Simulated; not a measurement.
# Which axis? Three views of As

As (space group Imma, No. 74), a = 3.735 Å, b = 5.439 Å and c = 4.071 Å. This is the relaxed structure, by PBEsol.

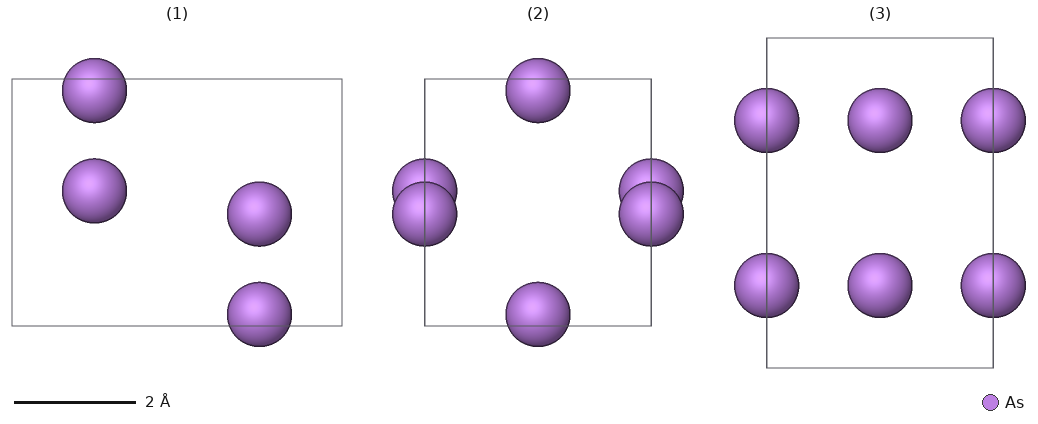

## Exercises

1. Panel (1) looks down which axis?
2. Panel (2) looks down which axis?
3. Panel (3) looks down which axis?

## Answers

1. Down a: its outline is spanned by b and c (5.44 by 4.07 Å), which the scale bar confirms.
2. Down b: its outline is spanned by a and c (3.73 by 4.07 Å), which the scale bar confirms.
3. Down c: its outline is spanned by a and b (3.73 by 5.44 Å), which the scale bar confirms.

Atoms that lie behind one another merge in such a view: the 6 balls drawn show at 4 places down a, 6 places down b and 6 places down c.

This is not the usual form of As, which has the space group R3̄m.

Cost of the run (cell relaxation, PBEsol, As, 2 atoms, k-mesh 14×14×14, cutoff 420 eV): 10 s of wall time on 4 threads of Arm Neoverse V1, shared host.
